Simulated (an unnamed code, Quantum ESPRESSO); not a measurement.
**K2Se (Fm-3m): the LO frequency by hand**

Wanted: the LO mode of K2Se (Fm-3m) from the TO mode and the field response.

Main program and level: Quantum ESPRESSO 7.5; DFT LDA, scalar-relativistic, plane waves, PseudoDojo norm-conserving pseudopotentials.

### Step 1. The relaxed structure

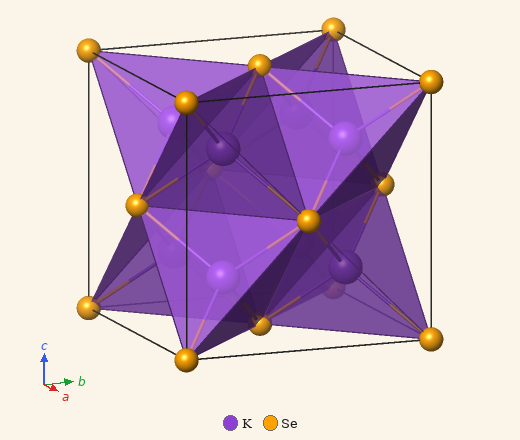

The cell as given, slightly off an axis (potassium purple, selenium orange). This picture shows the conventional cell, with its axes. Some periodic images of atoms are drawn too.

This is the cell after its relaxation at this level of theory, not the database cell from which that began.

### Step 2. What the response run gave

A linear-response run on the relaxed cell, with the response to an electric field; only its zone-centre results are used. Cutoff 78 Ry, k mesh 6×6×6.

What it wrote:

```text
[banners, grids, parts of the stress and lines that vanish by symmetry left out]
Program PHONON v.7.5
     Reading xml data from directory:

[...]
Exchange-correlation= PW
                           (   1   4   0   0   0   0   0)
[...]
kinetic-energy cut-off    =      78.0000  Ry
     charge density cut-off    =     312.0000  Ry
     convergence threshold     =      1.0E-18
[...]
Exchange-correlation= PW
                           (   1   4   0   0   0   0   0)
[...]
q = (   0.0000000   0.0000000   0.0000000 )
     49 Sym.Ops. (with q -> -q+G )
     G cutoff =  783.4345  (  64767 G-vectors)     FFT grid: ( 60, 60, 60)
     number of k points=    16
[...]
Mode symmetry, O_h (m-3m)  point group:
[...]
Dielectric constant
[...]
End of electric fields calculation
          Dielectric constant in cartesian axis
          (       3.441310501      -0.000000000      -0.000000000 )
          (       0.000000000       3.441310501      -0.000000000 )
          (      -0.000000000       0.000000000       3.441310501 )
          Effective charges (d Force / dE) in cartesian axis without acoustic sum rule applied (asr)
           atom    1  K     Mean Z*:        0.93005
      Ex  (        0.93005        0.00000       -0.00000 )
      Ey  (        0.00000        0.93005        0.00000 )
      Ez  (       -0.00000        0.00000        0.93005 )
           atom    2  K     Mean Z*:        0.93005
      Ex  (        0.93005       -0.00000       -0.00000 )
      Ey  (       -0.00000        0.93005        0.00000 )
      Ez  (       -0.00000        0.00000        0.93005 )
           atom    3  Se    Mean Z*:       -1.86197
      Ex  (       -1.86197        0.00000        0.00000 )
      Ey  (        0.00000       -1.86197        0.00000 )
      Ez  (       -0.00000        0.00000       -1.86197 )
          Effective charges Sum: Mean:       -0.00188
[...]
Effective charges (d Force / dE) in cartesian axis with asr applied:
           atom    1  K     Mean Z*:        0.93067
[...]
atom    2  K     Mean Z*:        0.93067
[...]
atom    3  Se    Mean Z*:       -1.86134
[...]
Representation #   1 modes #   1   2   3
[...]
End of self-consistent calculation
     Convergence has been achieved
     Representation #   2 modes #   4   5   6
[...]
End of self-consistent calculation
     Convergence has been achieved
     Representation #   3 modes #   7   8   9
[...]
End of self-consistent calculation
     Convergence has been achieved
[...]
Dielectric constant in cartesian axis
          (       3.441310501      -0.000000000      -0.000000000 )
          (       0.000000000       3.441310501      -0.000000000 )
          (      -0.000000000       0.000000000       3.441310501 )
          Effective charges (d Force / dE) in cartesian axis without acoustic sum rule applied (asr)
           atom    1  K     Mean Z*:        0.93005
      Ex  (        0.93005        0.00000       -0.00000 )
      Ey  (        0.00000        0.93005        0.00000 )
      Ez  (       -0.00000        0.00000        0.93005 )
           atom    2  K     Mean Z*:        0.93005
      Ex  (        0.93005       -0.00000       -0.00000 )
      Ey  (       -0.00000        0.93005        0.00000 )
      Ez  (       -0.00000        0.00000        0.93005 )
           atom    3  Se    Mean Z*:       -1.86197
      Ex  (       -1.86197        0.00000        0.00000 )
      Ey  (        0.00000       -1.86197        0.00000 )
      Ez  (       -0.00000        0.00000       -1.86197 )
          Effective charges Sum: Mean:       -0.00188
[...]
Effective charges (d Force / dE) in cartesian axis with asr applied:
           atom    1  K     Mean Z*:        0.93067
[...]
atom    2  K     Mean Z*:        0.93067
[...]
atom    3  Se    Mean Z*:       -1.86134
[...]
q = (    0.000000000   0.000000000   0.000000000 )
[...]
freq (    1) =      -0.078532 [THz] =      -2.619533 [cm-1]
     freq (    2) =      -0.078532 [THz] =      -2.619533 [cm-1]
     freq (    3) =      -0.078532 [THz] =      -2.619533 [cm-1]
     freq (    4) =       3.819795 [THz] =     127.414661 [cm-1]
     freq (    5) =       3.819795 [THz] =     127.414661 [cm-1]
     freq (    6) =       3.819795 [THz] =     127.414661 [cm-1]
     freq (    7) =       4.000865 [THz] =     133.454498 [cm-1]
     freq (    8) =       4.000865 [THz] =     133.454498 [cm-1]
     freq (    9) =       4.000865 [THz] =     133.454498 [cm-1]
[...]
Mode symmetry, O_h (m-3m)  point group:
     freq (   1-   3) =         -2.6  [cm-1]   --> T_1u G_15  G_4- I
     freq (   4-   6) =        127.4  [cm-1]   --> T_2g G_25' G_5+ R
     freq (   7-   9) =        133.5  [cm-1]   --> T_1u G_15  G_4- I

   JOB DONE.
```

```
                       quantity    value
             cell volume Ω (Å³)  103.419
                  mass of K (u)   39.098
                 mass of Se (u)   78.971
      Born charge of K, raw (e)    0.930
     Born charge of Se, raw (e)   -1.862
                             ε∞    3.441
ω(TO) after the sum rule (cm⁻¹)    133.5
```

### Step 3. The calculation

The charges must sum to zero over the cell; taking off their mean, -0.001 e, leaves Z* = -1.861 e on Se. In the polar mode Se moves against the two K, so the reduced mass is μ = 78.97 × 78.20 / 157.17 = 39.291 u.

A longitudinal wave builds up a field that adds to the restoring force: ω(LO)² = ω(TO)² + 4π Z*² / (μ Ω ε∞), in Hartree atomic units. With μ = 71623 electron masses and Ω = 697.91 bohr³ the second term is 2.5310e-07 Ha², or 12191 cm⁻² (1 Ha = 219474.6 cm⁻¹).

So ω(LO) = √(17817 + 12191) = 173.2 cm⁻¹, and by the Lyddane-Sachs-Teller relation ε₀ = ε∞ (ω(LO)/ω(TO))² = 5.80.

### Step 4. Check against the program

The analysis program adds the same non-analytic term to the full matrix, here for q along (1 0 0).

What it wrote:

```text
[banners, grids, parts of the stress and lines that vanish by symmetry left out]
[banner, memory and clock lines left out]
Program DYNMAT v.7.5

     Reading Dynamical Matrix from file g.dyn
     ...Force constants read
     ...epsilon and Z* read

     Polarizability (A^3 units)
     multiply by 0.551338 for Clausius-Mossotti correction
        20.091543    0.000000   -0.000000
        -0.000000   20.091543    0.000000
        -0.000000   -0.000000   20.091543

     IR activities are in (D/A)^2/amu units

# mode   [cm-1]    [THz]      IR
    1     -0.00   -0.0000    0.0000
    2     -0.00   -0.0000    0.0000
[...]
8    133.48    4.0016    2.0344
    9    173.23    5.1933    2.0344

[end of the log left out, with the tail of the file of modes that dynmat.x writes under the same name]
```

ε₀ comes from the program's run without a direction of q.

```
    quantity  by hand  program
ω(LO) (cm⁻¹)    173.2    173.2
          ε₀     5.80     5.80
```

### Step 5. Outcome

| Quantity | Value |
| --- | --- |
| TO mode | 133.5 cm⁻¹ |
| LO mode | 173.2 cm⁻¹ |
| static dielectric constant | 5.796 |

The LO mode of K2Se (Fm-3m) lies at 173 cm⁻¹, 40 cm⁻¹ above the TO mode; the formula meets the program within 0.1 cm⁻¹, as it must for a cubic crystal with one polar mode. ω(LO)² − ω(TO)² goes with Z*²/ε∞: an error of 5 % in ε∞ would move the LO mode by 1.7 cm⁻¹, and semilocal functionals tend to overestimate ε∞. These are harmonic values at zero temperature, at the volume of this functional, for the structure held cubic; stability elsewhere in the zone is no part of this calculation.

Wall times in the study that this comes from, which may hold more runs than are used here (LDA, K2Se, 3 atoms, k-mesh 6×6×6, cutoff 78 Ry), on shared hosts:

| program | run | hardware | runs | wall time |
| --- | --- | --- | --- | --- |
| Quantum ESPRESSO's pw.x | SCF | 4 MPI ranks of Arm Neoverse V1 | 1 | 18 s |
| Quantum ESPRESSO's ph.x | phonons by linear response | 4 MPI ranks of Arm Neoverse V1 | 1 | 8.6 min |
| Quantum ESPRESSO's dynmat.x | zone-centre modes, IR and Raman | 1 thread of Arm Neoverse V1 | 2 | 0.45 s each |

Each time is that of one step. Some steps read the files of earlier runs, which need not all be listed here.

[Host names and launcher messages were left out of these logs when they were recorded.]

[Logs are printed without paths, hosts, clocks, repeated set-up lines and the standing remarks that a program may print on its own settings, such as how far it seeks lower states.]

[Hosts, paths, dates, database ids (printed as entryN), source tags and the programs' standing remarks are cut or masked in the printed files.]
